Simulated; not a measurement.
# Relaxation around Ru on the Ge site in Ge₃N₄

Ru on the Ge site in Ge₃N₄, a crystal with space group P6₃/m: charge state −1, in a supercell of 56 atoms whose total spin moment was set to 1 μB. The atoms were relaxed with PBEsol.

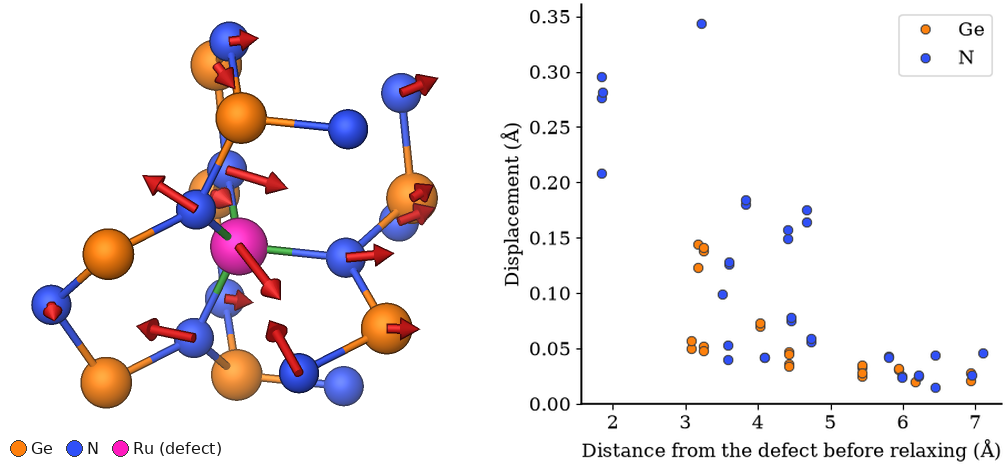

Left: the surroundings of the defect before relaxing, with arrows 4 times as long as the displacements. Right: how far each other atom moves.

The nearest neighbours of the Ru atom are four N. Their distance from it grows from 1.84 to 1.98 Å on average. They don't all do so alike: afterwards they lie between 1.85 and 2.05 Å away. Most of their motion is sideways. Ru itself leaves the site's centre by 0.36 Å. The largest displacement of another atom is 0.34 Å; beyond 4.0 Å, half the shortest distance between a defect and its periodic image, no atom moves by more than 0.18 Å.

The run (relaxation of atoms, PBEsol, spin-polarised, Ge23RuN32, 56 atoms, charge -1, k-mesh 1×1×1, cutoff 420 eV) took 7 min on 4 threads of Intel Xeon Platinum 8259CL at 2.50GHz (Skylake/Cascade Lake), shared host.
